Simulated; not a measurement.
# SiC (P6_3mc): H_i (antibonding, by C), q = −1, part 2 of 2

Wanted: the geometry of H_i (antibonding, by C) at charge −1 in SiC (P6_3mc), and the states that it brings. We take a cell of 108 host atoms with 1 H put in.

Plane-wave PAW DFT, r2SCAN; relaxation and single points of a defect supercell at fixed charge in a uniform background.

So far: Set-up; Relaxation, r2SCAN.

### 2. Relaxation, r2SCAN (continued)

Level of this step: plane-wave PAW DFT, r2SCAN; relaxation of all atoms of a defect supercell at fixed charge in a uniform background; PAW set soft_1.

Relaxation path:

```
step  energy less that of the first step (eV)  largest force component (eV/Å)
   1                                   0.0000                          3.6231
   2                                  -3.5011                          1.7872
   3                                  -4.7030                          0.7166
   4                                  -4.6542                          1.2182
   5                                  -4.7690                          0.2606
   6                                  -4.7816                          0.3782
   7                                  -4.8470                          0.6003
   8                                  -4.9961                          1.3293
   9                                  -5.1656                          1.8707
  10                                  -5.3106                          0.9430
  11                                  -5.3772                          0.1804
  12                                  -5.3791                          0.1732
  13                                  -5.3884                          0.1011
  14                                  -5.3891                          0.0709
  15                                  -5.3900                          0.0113
  16                                  -5.3900                          0.0113
```

Relaxation step 4 was tried and not accepted.

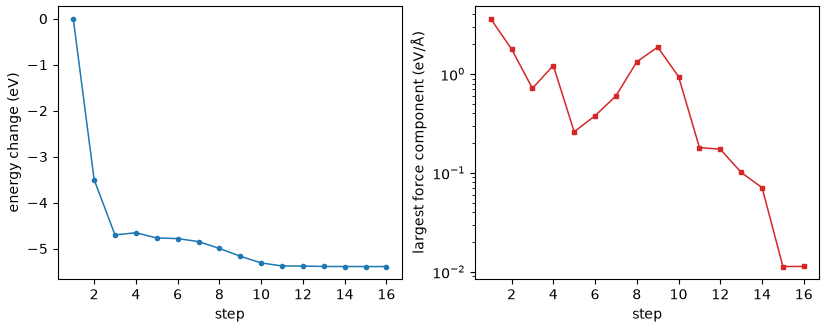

Energy and largest force along the relaxation.

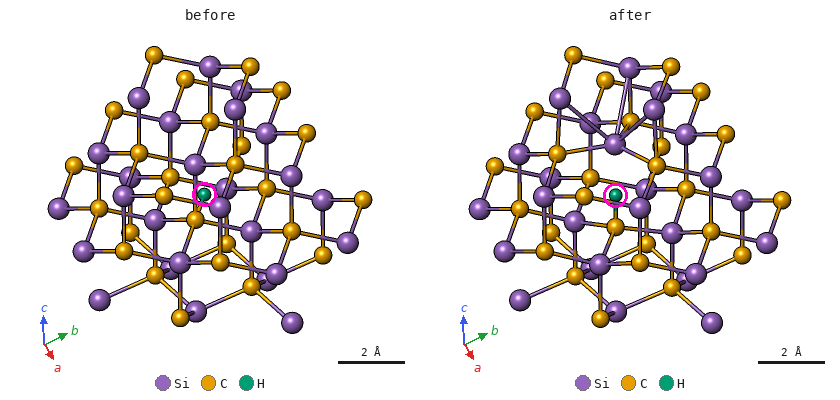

Before and after: the atoms that start within 5 Å of the centre. H109, which moves most, is ringed if it is among them.

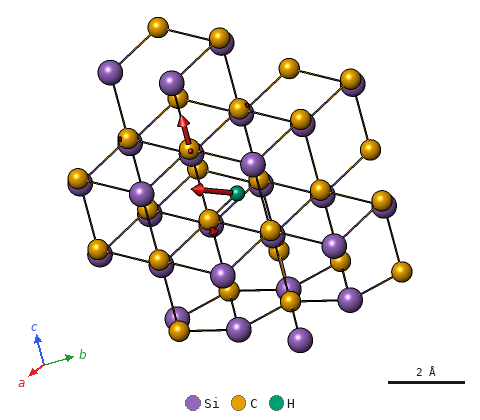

Displacements in the relaxation from the typed sites near the centre, exaggerated, the mean shift taken out; the longest in the cell stands for 1.09 Å.

The atoms that moved most (Å, from the sites as typed, ahead of the random displacement, the mean shift of all atoms taken out):

```csv
atom,dx,dy,dz,length
H109,0.857,-0.489,0.463,1.089
Si51,-0.001,0.000,0.716,0.716
C59,-0.016,0.010,-0.249,0.250
Si101,-0.014,0.043,-0.063,0.077
Si53,-0.044,-0.008,-0.061,0.076
C93,0.057,0.039,0.001,0.069
C45,-0.004,-0.068,0.000,0.068
C57,-0.059,0.034,0.003,0.068
```

The largest force component ends at 0.0113 eV/Å, within the tolerance of 0.02 eV/Å. The energy fell by 5.39 eV, counted from the randomly displaced start.

Neighbours of H109 at the end:

```
 atom  distance (Å)
  C59         1.075
 Si51         1.751
Si101         2.328
 Si53         2.333
 Si89         2.345
  C57         2.432
  C93         2.468
  C45         2.474
```

Among the bonds that opened: Si51–C59 1.86 to 2.83 Å.

Among the atoms that came to bonding distance: Si51–Si37 2.47 Å (from 3.03); Si51–Si49 2.47 Å (from 3.03); Si51–Si85 2.47 Å (from 3.03).

### 3. Single point on the relaxed structure

The relaxed structure is kept and the sampling changed to a 2×2×2 shifted mesh. This run also reports how far each state near the gap is spread.

The sampling is now a 2×2×2 shifted mesh.

The input, qm1.point/input.yaml:

```yaml
crystal:
  checkpoint: "../qm1.relax.run"
  host: checkpoint
total_charge: -1
basis:
  ecutwfc: 500
  xc_grid: 2
hamiltonian:
  xc: r2scan
  pseudopotentials: { kind: paw, paw: { folder: soft_1 } }
kpoints:
  mp_grid: { grid: [2, 2, 2], shift: [0.5, 0.5, 0.5] }
scf:
  occupations: { method: fermi_dirac, width: 0.01 }
  max_iter: 60
output:
  forces: true
  eigenvalues: true
  charged_corrections:
    epsilon: [7.09, 7.09, 7.35]
    static_epsilon: [10.43, 10.43, 10.95]
    defect_position: [0.490717, 0.509283, 0.565909]
  eigenstates: { localisation: true }
  populations: true
  band_densities: [{ bands: [v1, v1] }, { bands: [c1, c1] }]
  write_density: true
  write_potential: true
  volumetric_format: npy
checkpoint:
  read: "../qm1.relax.run"
  write: "../qm1.point.run"
  compress: false
  write_wavefunctions: false
  write_every: 100000
```

Command:

```bash
$ dft run input.yaml --threads 4 --pin off --max-ram 15073MiB --backend cpu --events-out ev --progress --plain --runs-dir out
```

Numbers of over 12 decimals in the logs are rounded to 6 here.

The log of the run:

```text
[...]
crystal.checkpoint: the structure is that of <dir>, a `relax` run, at its step 16: its result, under r2scan at a charge of -1 e; 109 atoms read, 0 with a starting moment; crystal.structure_sha256 for this input is
[...]
Crystal: 109 atoms, lattice volume = 1066.620 Å³
Basis set: ecut = 500 eV, 27187 PW (Γ), exchange–correlation on 144×144×240 points (8 copies of the dense FFT grid, shifted against one another)
Bands: 326, of which v1, the nominal top of the filled ones, is band 217 counted from 1 (216 counted from 0)
Symmetry: 1 space group operations
[...]
k-points: 4 of 8 (time reversal used)
[...]
SCF iter   7: F=-48130.379395 eV  HF=-48130.379395 eV  |F-HF|=6.62e-10  |Δ(HF+E_count)|=   5.57e-8  Δρ=6.54e-7  dr2=5.24e-9  dr2_τ=4.00e-10  ethr=2.30e-11  ⟨swp⟩=15.0  Hψ=9592  notcnv=0
SCF 1 converged in 7 iterations: F = -48130.379395 eV  dr2 = 5.24e-9
[...]
SCF converged after 7 iterations
Free energy (F): -48130.379395 eV
[...]
Internal energy: -48130.379395 eV  (E = F + TS)
E sigma→0 (E₀):  -48130.379395 eV
Fermi energy:    12.332186 eV
[...]
--- Forces (eV/Å), atoms counted from 1 ---
  atom   1  Si     0.00887416     0.02516156     0.05462882
  atom   2  Si    -0.03516625     0.01809069     0.04275940
  [... 12 atoms left out ...]
  atom  15  Si     0.10789866     0.03872023     0.09520200
  [... 7 atoms left out ...]
  atom  23  C     -0.03886764     0.02177791    -0.03348696
  [... 27 atoms left out ...]
  atom  51  Si     0.02698053    -0.00515227     0.13283764
  [... 1 atom left out ...]
  atom  53  Si     0.07595638    -0.03761089     0.04540867
  [... 3 atoms left out ...]
  atom  57  C     -0.11467684     0.06655403    -0.07820745
  [... 1 atom left out ...]
  atom  59  C     -0.02300235     0.00747009    -0.04840432
  [... 3 atoms left out ...]
  atom  63  Si     0.01982997    -0.12080598     0.08958002
  [... 7 atoms left out ...]
  atom  71  C     -0.03837798     0.01463471    -0.03143669
  [... 29 atoms left out ...]
  atom 101  Si     0.06655411    -0.03361348     0.05935065
  [... 7 atoms left out ...]
  atom 109  H     -0.00974961     0.00355243    -0.03183478
  max |Σ_I F_I| component: 1.22e-2 eV/Å
[...]
F Makov-Payne    = n/a  (the rows are of the electrons' constant alone; dft place-levels tells what screens the charge)
[...]
--- Band table (eV) ---
[...]
[... further k-points left out ...]
--- Löwdin populations: 109 sites ---
  site symbol       q [e]
     0     Si      2.9096
     1     Si      2.9059
  [... 12 atoms left out ...]
    14     Si      2.9207
  [... 7 atoms left out ...]
    22      C      5.0068
  [... 27 atoms left out ...]
    50     Si      3.2603
  [... 1 atom left out ...]
    52     Si      2.9072
  [... 3 atoms left out ...]
    56      C      5.0041
  [... 1 atom left out ...]
    58      C      4.9249
  [... 3 atoms left out ...]
    62     Si      2.9207
  [... 7 atoms left out ...]
    70      C      5.0067
  [... 29 atoms left out ...]
   100     Si      2.9071
  [... 7 atoms left out ...]
   108      H      0.8487
  spilling = 0.010810 (of n_electrons = 434.000000)
--- Band densities, each state counted as filled ---
  window                                       electrons  max residual (eV)  cut levels
  bands: [v1, v1]                               2.000000             3.5e-9           0
  bands: [c1, c1]                               2.000000             3.1e-4           0
```

The job ended after 2.9 min (4 threads of Arm Neoverse V2, shared host; peak memory 7.6 GiB).

Under r2SCAN at a 2×2×2 shifted mesh the largest force component on this structure is 0.18 eV/Å, so it isn't at rest in these settings.

States next to the filling edge at the first k-point, on the run's own zero (eigenstates.tsv). The participation number counts the atoms that a state is spread over, of 109; bands count from 0.

| spin | band | energy (eV) | occupation | participation | largest share on | share |
| --- | --- | --- | --- | --- | --- | --- |
| both | 211 | 9.356 | 2.00 | 67.9 | C20 | 0.03 |
| both | 212 | 9.453 | 2.00 | 75.5 | C104 | 0.02 |
| both | 213 | 9.504 | 2.00 | 71.9 | C81 | 0.03 |
| both | 214 | 9.603 | 2.00 | 65.1 | C43 | 0.04 |
| both | 215 | 9.718 | 2.00 | 74.3 | C67 | 0.03 |
| both | 216 | 12.046 | 2.00 | 17.8 | Si51 | 0.20 |
| both | 217 | 12.845 | 0.00 | 80.5 | Si40 | 0.02 |
| both | 218 | 12.940 | 0.00 | 63.3 | Si16 | 0.03 |
| both | 219 | 13.221 | 0.00 | 81.0 | Si75 | 0.03 |
| both | 220 | 13.352 | 0.00 | 90.3 | Si65 | 0.02 |
| both | 221 | 13.623 | 0.00 | 94.1 | Si51 | 0.03 |

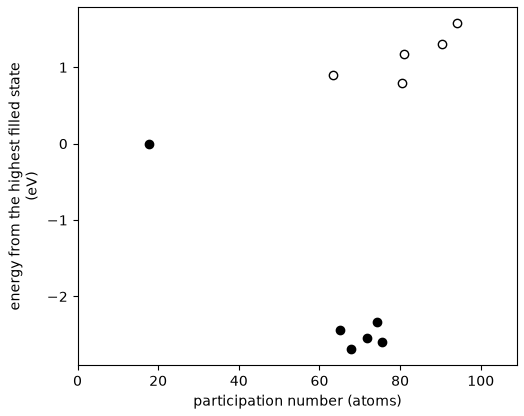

States next to the filling edge at the first k-point: energy against spread. Filled marks are occupied, open marks empty.

Under r2SCAN at the first k-point of a 2×2×2 shifted mesh, the highest filled state is spread over 18 of 109 atoms, and the lowest empty one, 0.80 eV above it, is spread over 80 of 109 atoms.

Löwdin populations of the atoms near the centre, and their excess over far atoms of the same element, which can also hold differences between inequivalent host sites (the log counts sites from 0):

```
 atom  distance from the centre (Å)  electrons  excess
 H109                          1.09      0.849       -
  C59                          1.17      4.925  -0.087
 Si53                          1.87      2.907  -0.011
Si101                          1.87      2.907  -0.011
  C23                          2.25      5.007  -0.005
  C71                          2.25      5.007  -0.005
  C57                          2.26      5.004  -0.008
 Si51                          2.43      3.260   0.342
```

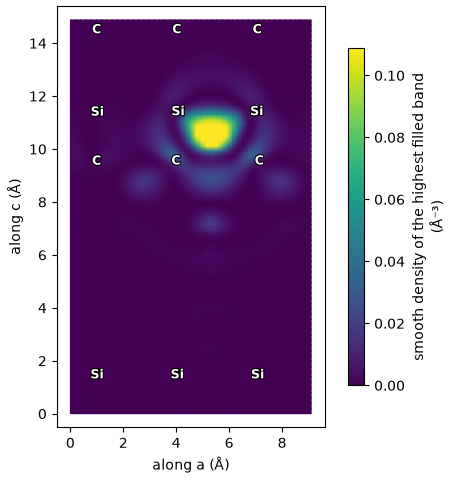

Smooth density of the highest filled band in the ac plane at fractional y = 0.509, through the centre, with atoms of Si and C within 0.45 Å of it.

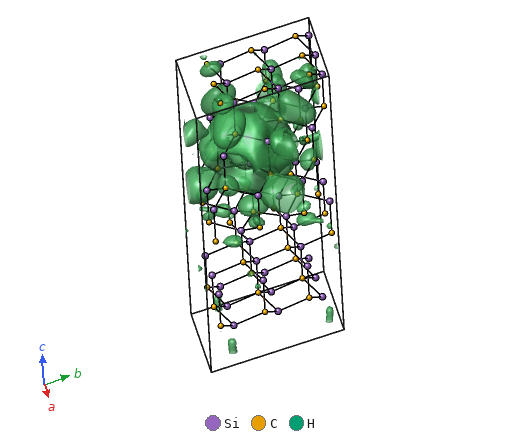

Surface of smooth density of the highest filled band = 0.0037 Å⁻³, which holds about 70 % of the integral of its size. H lies hidden behind other atoms in this view.

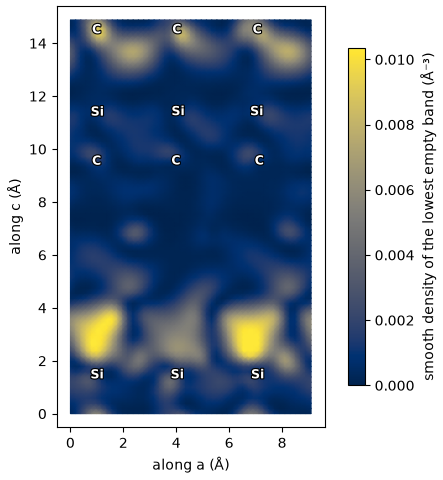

Smooth density of the lowest empty band in the ac plane at fractional y = 0.509, through the centre, with atoms of Si and C within 0.45 Å of it.

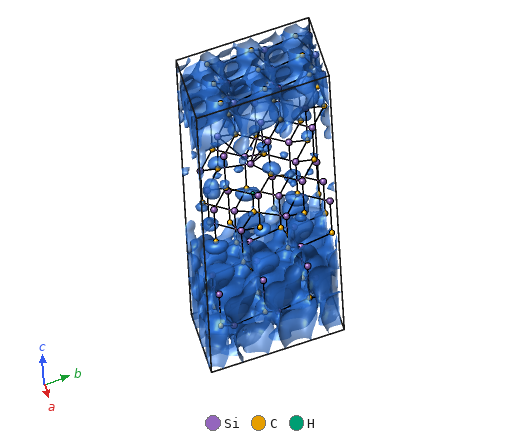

Surface of smooth density of the lowest empty band = 0.0022 Å⁻³, which holds about 70 % of the integral of its size. H lies hidden behind other atoms in this view.

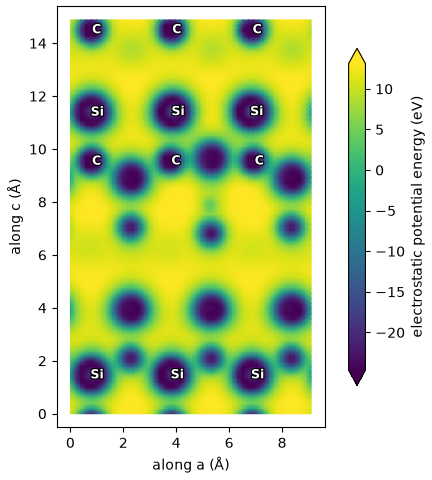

Electrostatic potential energy in the ac plane at fractional y = 0.509, through the centre, with atoms of Si and C within 0.45 Å of it. With pseudopotentials it is smooth inside the atoms' cores, unlike the true potential.

From the caveats of place-levels on the r2SCAN run of this state at a 2×2×2 shifted mesh, each cut to its opening words:

- charge −1: it parts from the run at its places by a charge that spreads by about 1.6 Å along one vector (1.4 Å or more is wide), by its potential at epsilon [7.09, 7.09, [...]
- charge −1: its alignment with the host at atomic sites is doubtful: the mean over the far sites moves by -0.0602 eV from their farther parts to their nearer, more than [...]

### 4. Summary of results

| Item | Value |
| --- | --- |
| charge | −1 |
| total moment | none, the run has no spin polarisation |
| energy gained in the first finished relaxation of this state as set up | 5.39 eV, from the start as set up |
| largest displacement from the places given at the start | 1.09 Å |
| neighbours of H109 | C 1.07, Si 1.75, Si 2.33, Si 2.33, Si 2.35, C 2.43, C 2.47, C 2.47 Å |
| highest filled state at the first k-point | spread over 18 of 109 atoms |
| lowest empty state at the first k-point | 0.80 eV above it, spread over 80 of 109 atoms |

At charge −1 the cell relaxes by 5.39 eV from its start (a figure that depends in part on that start) in its first finished relaxation; after the last one (r2SCAN) atoms stand up to 1.09 Å from the places given at the start; at the first k-point the highest filled state is spread over 18 of 109 atoms and the lowest empty one lies 0.80 eV above it. place-levels (r2SCAN) holds charge −1 at 0 μB (lowest) and 2 μB (0.09 eV over the lowest), and puts (0/−1) at 2.17 eV (with band filling) (no change of the lowest state) above the valence top, with a gap of 2.37 eV. The energy fell by 5.390 eV from the randomly displaced start; against the sites as typed, H109 ends farthest off, by 1.09 Å, once the mean shift is taken out. H109 ends 1.09 Å from where it was put, so the defect's name tells the start alone. Against a neutral run at the same places, place-levels reads the difference in charge as wide (1.60 Å where it is widest against the cell, wide from 1.36 Å); the carrier so read can be that of either run. Limits: r2SCAN makes the gap too small and tends to spread out bound carriers; force components of up to 0.18 eV/Å remain in a run at the final settings.

[Logs are printed without paths, hosts, clocks, repeated set-up lines and the standing remarks that a program may print on its own settings, such as how far it seeks lower states.]

[Hosts, paths, dates, database ids (printed as entryN), source tags and the programs' standing remarks are cut or masked in the printed files.]

[A defect's name tells the site on which it was built; relaxed atoms can leave that site.]

[For some hosts the program warned that the k-mesh of the response run may be too coarse for force constants and the static dielectric constant; such warnings are not shown here.]
